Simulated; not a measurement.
# Neighbours in BaO, shell by shell

BaO, cubic, space group Fm3̄m (No. 225), a = 5.434 Å. The picture shows the structure after relaxing cell and atoms with LDA.

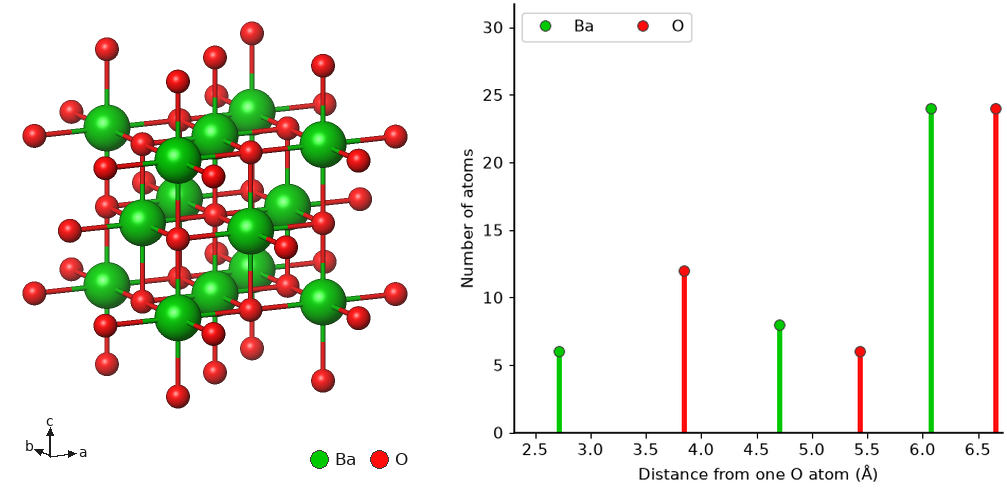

Counting outward from one O, the atoms come in shells: 6 Ba at 2.72 Å, 12 O at 3.84 Å, 8 Ba at 4.71 Å and 6 O at 5.43 Å. A pair distribution function has its peaks at these distances, each broadened by the atoms' motion. The nearest other O atoms lie 3.84 Å away, 1.41 times as far as the first shell.

| distance (Å) | element | atoms |
| --- | --- | --- |
| 2.717 | Ba | 6 |
| 3.842 | O | 12 |
| 4.706 | Ba | 8 |
| 5.434 | O | 6 |
| 6.075 | Ba | 24 |
| 6.655 | O | 24 |

Run time: 2.4 s on 2 threads of Intel Xeon Platinum 8559C (Emerald Rapids), shared host (cell relaxation, LDA, BaO, 2 atoms, k-mesh 9×9×9, cutoff 420 eV).
